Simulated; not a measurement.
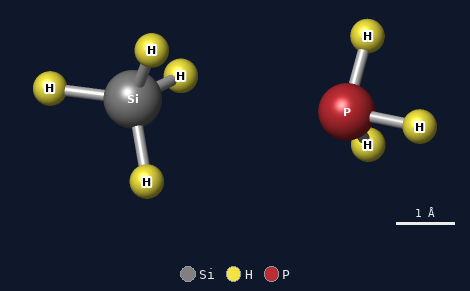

**Figure 1.** The structure as given in the input (ball-and-stick view, seen at a tilt). Bond lengths as drawn: H–P 1.42 Å and H–Si 1.48 to 1.49 Å.

## Run report: SiPH₇, nudged elastic band

- system: SiPH₇
- method: RKS PBE0-D4/def2-SVP

Figures and captions count atoms from 1; the log counts them from 0 in places.

## The input
```yaml
crystal:
  periodic: [false, false, false]
  atoms:
    - {symbol: Si, position_ang: [-1.503689, 0.732765, -0.835874]}
    - {symbol: H, position_ang: [-0.797860, -0.466944, -1.355583]}
    - {symbol: H, position_ang: [-2.626447, 1.062589, -1.753561]}
    - {symbol: H, position_ang: [-2.043904, 0.449831, 0.516383]}
    - {symbol: H, position_ang: [-0.564861, 1.880232, -0.780233]}
    - {symbol: H, position_ang: [1.228627, -1.929121, 1.054372]}
    - {symbol: P, position_ang: [1.455749, -0.528377, 1.062459]}
    - {symbol: H, position_ang: [2.443516, -0.607975, 2.078859]}
    - {symbol: H, position_ang: [2.408867, -0.593102, 0.013179]}
basis:
  gaussian: {orbitals: def2-SVP}
hamiltonian: {xc: pbe0, dispersion: d4}
neb:
  images: 5
  climbing: true
  max_iterations: 40
  initial_path: idpp
  final_atoms:
    - {symbol: Si, position_ang: [-0.451448, 0.895569, -0.109981]}
    - {symbol: H, position_ang: [-1.437087, -2.624680, -0.656889]}
    - {symbol: H, position_ang: [-0.759867, 0.546086, -1.520750]}
    - {symbol: H, position_ang: [-1.563910, 0.431098, 0.758399]}
    - {symbol: H, position_ang: [-0.330740, 2.372579, 0.007080]}
    - {symbol: H, position_ang: [-0.737641, -2.576297, -0.399362]}
    - {symbol: P, position_ang: [1.417770, -0.212814, 0.493657]}
    - {symbol: H, position_ang: [1.587923, 0.536147, 1.688999]}
    - {symbol: H, position_ang: [2.275000, 0.632210, -0.261151]}
```

Run as:
```bash
dft run in.yaml --threads 2 --pin off --events-out ev --progress --plain --max-ram 4352MiB
```

## Log
```
Functional definition: PBE0
  name "PBE0"
  cite "Adamo & Barone, J. Chem. Phys. 110, 6158 (1999) doi:10.1063/1.478522"
  cite "Perdew, Burke & Ernzerhof, Phys. Rev. Lett. 77, 3865 (1996) doi:10.1103/PhysRevLett.77.3865"
  parent pbe
  parameter a = 0.25
  parameter kappa = 0.804
  parameter beta = 0.06672455060314922
  exchange = (1 - a)*pbe_x(kappa = kappa, mu = beta*pi^2/3) + a*exact_x
  correlation = pbe_c(beta = beta)
738 factors; integrals over basis functions are off by at most 2.8e-4 eV
mean field evaluation 1: about -17266.6730 eV, gradient 9.0e0 eV
mean field evaluation 2: about -17266.9227 eV, gradient 4.8e0 eV
mean field evaluation 4: about -17266.9952 eV, gradient 1.8e-1 eV
mean field evaluation 8: about -17266.9947 eV, gradient 5.6e-4 eV
mean field -17266.99467167 eV, -634.5503501944 hartree, gradient 2.3e-5 eV, S^2 0.000000; 0 other end points of the search recorded, 0 dependent functions left out
the calculation of the forces begins
reference -17266.99469746 eV, -634.5503511423 hartree; 18, 18 occupied and 53, 53 virtual orbitals, 738 factors
740 factors; integrals over basis functions are off by at most 4.4e-4 eV
mean field evaluation 16: about -17266.8948 eV, gradient 2.0e-1 eV
mean field -17266.89424686 eV, -634.5466596507 hartree, gradient 6.3e-5 eV, S^2 0.000000; 0 other end points of the search recorded, 0 dependent functions left out
[... from here on the field's lines of each further geometry are left out, up to the last ...]
WARN: NEB end point (image 0): max|allowed force component| = 2.230e-1 eV/Å (the criterion of neb.relax_end_points is 1.000e-2). That is over neb.f_tol: it is no minimum, so the barrier can be far off. Relax it first
WARN: NEB end point (image 6): max|allowed force component| = 5.407e-1 eV/Å (the criterion of neb.relax_end_points is 1.000e-2). That is over neb.f_tol: it is no minimum, so the barrier can be far off. Relax it first
NEB iter   1: max|band force component| = 4.660e0 eV/Å  barrier→ = 6.3823 eV  barrier← = 6.3025 eV  Δτ_max = 0.2000 Å  (153 SCF iters)
NEB iter   2: max|band force component| = 3.873e0 eV/Å  barrier→ = 5.1384 eV  barrier← = 5.0587 eV  Δτ_max = 0.2000 Å  (128 SCF iters)
NEB iter   3: max|band force component| = 3.331e0 eV/Å  barrier→ = 3.8336 eV  barrier← = 3.7539 eV  Δτ_max = 0.1004 Å  (122 SCF iters)
NEB iter   4: max|band force component| = 2.736e0 eV/Å  barrier→ = 3.3726 eV  barrier← = 3.2929 eV  Δτ_max = 0.2000 Å  (110 SCF iters)
NEB iter   5: max|band force component| = 1.569e0 eV/Å  barrier→ = 2.8236 eV  barrier← = 2.7439 eV  Δτ_max = 0.1009 Å  (116 SCF iters)
NEB iter   6: max|band force component| = 1.180e0 eV/Å  barrier→ = 2.6601 eV  barrier← = 2.5803 eV  Δτ_max = 0.2000 Å  (109 SCF iters)
NEB iter   7: max|band force component| = 7.363e-1 eV/Å  barrier→ = 2.6996 eV  barrier← = 2.6198 eV  Δτ_max = 0.2000 Å  (112 SCF iters)
NEB iter   8: max|band force component| = 7.570e-1 eV/Å  barrier→ = 2.6845 eV  barrier← = 2.6048 eV  Δτ_max = 0.2000 Å  (113 SCF iters)
NEB iter   9: max|band force component| = 9.769e-1 eV/Å  barrier→ = 2.6220 eV  barrier← = 2.5423 eV  Δτ_max = 0.0998 Å  (115 SCF iters)
NEB iter  10: max|band force component| = 6.869e-1 eV/Å  barrier→ = 2.4831 eV  barrier← = 2.4033 eV  Δτ_max = 0.0996 Å  (107 SCF iters)
NEB iter  11: max|band force component| = 5.807e-1 eV/Å  barrier→ = 2.3009 eV  barrier← = 2.2211 eV  Δτ_max = 0.0989 Å  (108 SCF iters)
NEB iter  12: max|band force component| = 6.169e-1 eV/Å  barrier→ = 2.2506 eV  barrier← = 2.1708 eV  Δτ_max = 0.0501 Å  (107 SCF iters)
NEB iter  13: max|band force component| = 9.068e-1 eV/Å  barrier→ = 2.1830 eV  barrier← = 2.1032 eV  CI = image 3  Δτ_max = 0.0502 Å  (104 SCF iters)
NEB iter  14: max|band force component| = 9.071e-1 eV/Å  barrier→ = 2.2686 eV  barrier← = 2.1888 eV  CI = image 3  Δτ_max = 0.1006 Å  (102 SCF iters)
NEB iter  15: max|band force component| = 7.660e-1 eV/Å  barrier→ = 2.5074 eV  barrier← = 2.4277 eV  CI = image 3  Δτ_max = 0.1273 Å  (110 SCF iters)
NEB iter  16: max|band force component| = 7.371e-1 eV/Å  barrier→ = 2.4960 eV  barrier← = 2.4163 eV  CI = image 3  Δτ_max = 0.0862 Å  (107 SCF iters)
NEB iter  17: max|band force component| = 2.039e-1 eV/Å  barrier→ = 2.4987 eV  barrier← = 2.4190 eV  CI = image 3  Δτ_max = 0.0406 Å  (108 SCF iters)
NEB iter  18: max|band force component| = 1.377e-1 eV/Å  barrier→ = 2.4940 eV  barrier← = 2.4142 eV  CI = image 3  Δτ_max = 0.0305 Å  (105 SCF iters)
NEB iter  19: max|band force component| = 8.320e-2 eV/Å  barrier→ = 2.4918 eV  barrier← = 2.4120 eV  CI = image 3  Δτ_max = 0.0140 Å  (104 SCF iters)
NEB iter  20: max|band force component| = 8.213e-2 eV/Å  barrier→ = 2.4902 eV  barrier← = 2.4104 eV  CI = image 3  Δτ_max = 0.0070 Å  (97 SCF iters)
NEB iter  21: max|band force component| = 8.235e-2 eV/Å  barrier→ = 2.4895 eV  barrier← = 2.4098 eV  CI = image 3  Δτ_max = 0.0140 Å  (93 SCF iters)
NEB iter  22: max|band force component| = 7.109e-2 eV/Å  barrier→ = 2.4885 eV  barrier← = 2.4087 eV  CI = image 3  Δτ_max = 0.0194 Å  (96 SCF iters)
the calculation of the forces begins
reference -17266.62687346 eV, -634.5368338597 hartree; 18, 18 occupied and 53, 53 virtual orbitals, 740 factors
these checks for a lower state are left out or cut short: stability, starts, cluster_reference, orbital_swaps, neighbouring_geometries, increment
741 factors; integrals over basis functions are off by at most 4.3e-4 eV
mean field -17266.82464201 eV, -634.5441017199 hartree, gradient 9.0e-7 eV, S^2 0.000000; 0 other end points of the search recorded, 0 dependent functions left out
the calculation of the forces begins
reference -17266.82466602 eV, -634.5441026022 hartree; 18, 18 occupied and 53, 53 virtual orbitals, 741 factors
NEB iter  23: max|band force component| = 4.336e-2 eV/Å  barrier→ = 2.4874 eV  barrier← = 2.4076 eV  CI = image 3  CI's point: of a kind that is not told: the force calls were inconclusive, a negative curvature could not be distinguished from the path's own, the only one lies far off the path, or fixed occupations may fill a level only in part  Δτ_max = 0.0000 Å  (739 SCF iters)
```

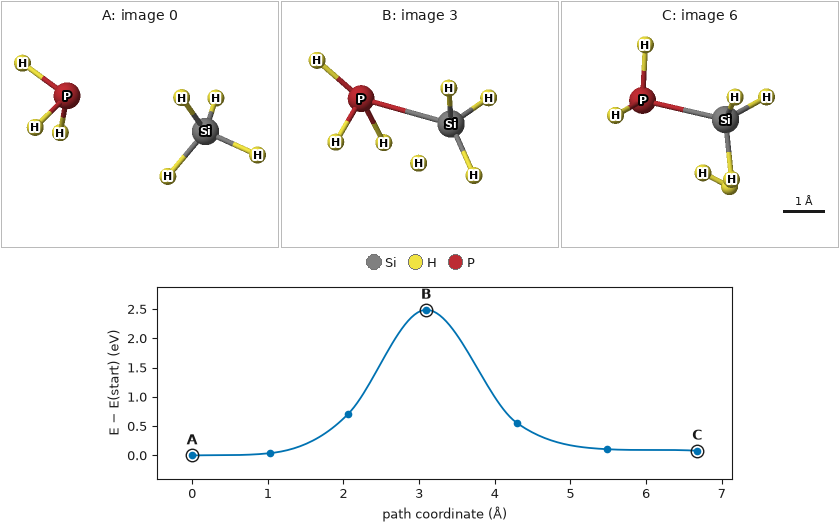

**Figure 2.** Images of the last band (counted from 0; ball-and-stick, seen at a tilt) above the energy along the path; the line is a cubic interpolation that uses the forces. The highest image is number 3, 2.487 eV above the start and 2.408 eV above the end (the climbing image); the end lies 0.080 eV above the start. The path is 6.68 Å long. The band converged in 23 iterations. The end points carry forces over 0.1 eV/Å, so they aren't fully relaxed minima and the barriers are approximate.

```
Total energy: -17264.61020171 eV, -634.4627225398 hartree
Atom 0 at    -0.914943     0.624277    -0.230896 Å, force     0.011094    -0.001601     0.010343 eV/Å
Atom 1 at    -0.570304    -1.109918    -0.534699 Å, force     0.008084    -0.030029    -0.021023 eV/Å
Atom 2 at    -1.504661     0.716425    -1.612221 Å, force     0.006379    -0.000689    -0.002491 eV/Å
Atom 3 at    -1.944958     0.307226     0.802234 Å, force    -0.000519     0.000278     0.005259 eV/Å
Atom 4 at    -0.461767     2.039602     0.005757 Å, force     0.004399     0.014059     0.005819 eV/Å
Atom 5 at     0.196040    -1.610917     0.158673 Å, force     0.014359     0.042115     0.030221 eV/Å
Atom 6 at     1.117747    -0.420606     0.660972 Å, force    -0.042921    -0.039910    -0.027968 eV/Å
Atom 7 at     2.350666    -0.092023     1.371353 Å, force     0.004507     0.007630    -0.003025 eV/Å
Atom 8 at     1.732179    -0.454168    -0.621171 Å, force    -0.005382     0.008146     0.002865 eV/Å
Dipole moment:     0.315462    -0.109998     0.071613 e Å
```

## The last band as extended XYZ (Å, eV, eV/Å)
```
9
Properties=species:S:1:pos:R:3:forces:R:3 image=0 energy=-17267.09757
Si   -1.5037    0.7328   -0.8359    0.0302  -0.0084   0.0251
H    -0.7979   -0.4669   -1.3556    0.0675  -0.1260  -0.0624
H    -2.6264    1.0626   -1.7536   -0.1147   0.0343  -0.0935
H    -2.0439    0.4498    0.5164   -0.0610  -0.0284   0.1382
H    -0.5649    1.8802   -0.7802    0.0931   0.1216   0.0020
H     1.2286   -1.9291    1.0544   -0.0352  -0.1801   0.0000
P     1.4557   -0.5284    1.0625   -0.2230   0.1943  -0.0053
H     2.4435   -0.6080    2.0789    0.1218  -0.0035   0.1356
H     2.4089   -0.5931    0.0132    0.1212  -0.0039  -0.1397
9
Properties=species:S:1:pos:R:3:forces:R:3 image=1 energy=-17267.05861
Si   -1.3978    0.6328   -0.6547   -0.0344   0.0062  -0.0278
H    -0.6250   -0.6124   -0.9476   -0.0160   0.0331  -0.0426
H    -2.3154    0.8758   -1.8069   -0.0792   0.0242  -0.0011
H    -2.1860    0.4371    0.5966   -0.0121   0.0109  -0.0092
H    -0.4823    1.7999   -0.5035   -0.0078  -0.0071  -0.0403
H     1.0185   -1.7565    0.8649    0.0543  -0.0177   0.0344
P     1.3825   -0.3850    1.0158    0.0320  -0.0114   0.0337
H     2.6005   -0.6699    1.7027    0.0347  -0.0413   0.0218
H     2.0051   -0.3219   -0.2672    0.0285   0.0031   0.0312
9
Properties=species:S:1:pos:R:3:forces:R:3 image=2 energy=-17266.38600
Si   -1.1794    0.5729   -0.4334   -0.3539  -0.0425  -0.2357
H    -0.5534   -0.7846   -0.6822   -0.0320   0.4734  -0.2095
H    -1.8519    0.7719   -1.7432   -0.5148   0.1625  -0.1185
H    -2.0990    0.3283    0.7139   -0.1783   0.0827  -0.0421
H    -0.4531    1.8560   -0.1688    0.0807  -0.2310  -0.1821
H     0.7009   -1.6604    0.5820    0.6510  -0.0853   0.5477
P     1.2027   -0.3314    0.7632    0.1321   0.0787   0.1026
H     2.4241   -0.4297    1.4937    0.1448  -0.5753   0.0815
H     1.8091   -0.3231   -0.5251    0.0706   0.1369   0.0561
9
Properties=species:S:1:pos:R:3:forces:R:3 image=3 energy=-17264.61018
Si   -0.9149    0.6243   -0.2309    0.0111  -0.0016   0.0103
H    -0.5703   -1.1099   -0.5347    0.0081  -0.0300  -0.0210
H    -1.5047    0.7164   -1.6122    0.0064  -0.0007  -0.0025
H    -1.9450    0.3072    0.8022   -0.0005   0.0003   0.0053
H    -0.4618    2.0396    0.0058    0.0044   0.0141   0.0058
H     0.1960   -1.6109    0.1587    0.0144   0.0421   0.0302
P     1.1177   -0.4206    0.6610   -0.0429  -0.0399  -0.0280
H     2.3507   -0.0920    1.3714    0.0045   0.0076  -0.0030
H     1.7322   -0.4542   -0.6212   -0.0054   0.0081   0.0029
9
Properties=species:S:1:pos:R:3:forces:R:3 image=4 energy=-17266.53963
Si   -0.6425    0.8191    0.0021    0.2199   0.1394   0.1779
H    -0.8157   -1.5781   -0.6406   -0.1590  -0.4391  -0.1226
H    -1.1505    0.6308   -1.4036    0.3337  -0.1312   0.1463
H    -1.7822    0.4510    0.9002    0.1025   0.0383   0.0319
H    -0.3362    2.2663    0.1339    0.0211   0.1829   0.1173
H    -0.3297   -1.8803   -0.1246   -0.3999  -0.2383  -0.2574
P     1.1611   -0.4964    0.6475    0.0450  -0.0226   0.0216
H     2.1825    0.3629    1.1509   -0.1880   0.4990  -0.1259
H     1.7133   -0.5754   -0.6657    0.0247  -0.0284   0.0110
9
Properties=species:S:1:pos:R:3:forces:R:3 image=5 energy=-17266.99128
Si   -0.4531    0.9339    0.0911    0.0065   0.0057   0.0023
H    -1.3914   -2.1143   -0.7398   -0.0323  -0.0433  -0.0097
H    -1.0281    0.6018   -1.2463    0.0112  -0.0059   0.0073
H    -1.5089    0.7345    1.1287    0.0142   0.0125   0.0098
H    -0.0375    2.3690    0.0951    0.0114   0.0063  -0.0024
H    -0.8033   -2.2387   -0.2714   -0.0258  -0.0260  -0.0118
P     1.2667   -0.4932    0.5163    0.0094   0.0041  -0.0046
H     2.0766    0.4772    1.1812   -0.0116   0.0171   0.0098
H     1.8790   -0.2703   -0.7549    0.0170   0.0294  -0.0007
9
Properties=species:S:1:pos:R:3:forces:R:3 image=6 energy=-17267.01781
Si   -0.2750    0.9707    0.0008   -0.0161  -0.0192  -0.0039
H    -2.0455   -2.2578   -0.3227   -0.5294   0.0740  -0.0650
H    -0.9549    0.7601   -1.3033   -0.0642  -0.0184  -0.1270
H    -1.2351    0.6883    1.0988   -0.0922  -0.0257   0.1083
H     0.1635    2.3881    0.0943    0.0481   0.1461   0.0101
H    -1.3111   -2.3597   -0.2322    0.5407  -0.0604   0.0669
P     1.4197   -0.5096    0.1544   -0.0628  -0.2352  -0.0135
H     2.0000    0.1302    1.2825    0.0720   0.0650   0.1494
H     2.2384    0.1895   -0.7727    0.1038   0.0738  -0.1254
```

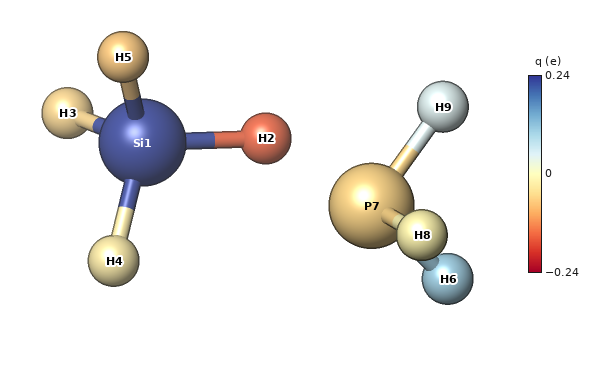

**Figure 3.** Mulliken charges, as the colour of each atom (ball-and-stick view, seen at a tilt; atoms are numbered from 1 in the order of the input). By element: Si +0.23, H −0.15 to +0.11 and P −0.06 e.

## Summary

| quantity | value |
| --- | --- |
| outcome | converged |
| highest image above the start | 2.487 eV |
| highest image above the end | 2.408 eV |
| dipole moment (one image of the band) | 1.64 D |
| hardware | 2 CPU threads, shared host |
| wall time | 2 min (CPU time 3.6 min) |
| peak memory | 0.44 GiB |

Hardware: 2 threads of Intel Xeon at 2.3 GHz. The machine was shared with other jobs. The program was a development build.
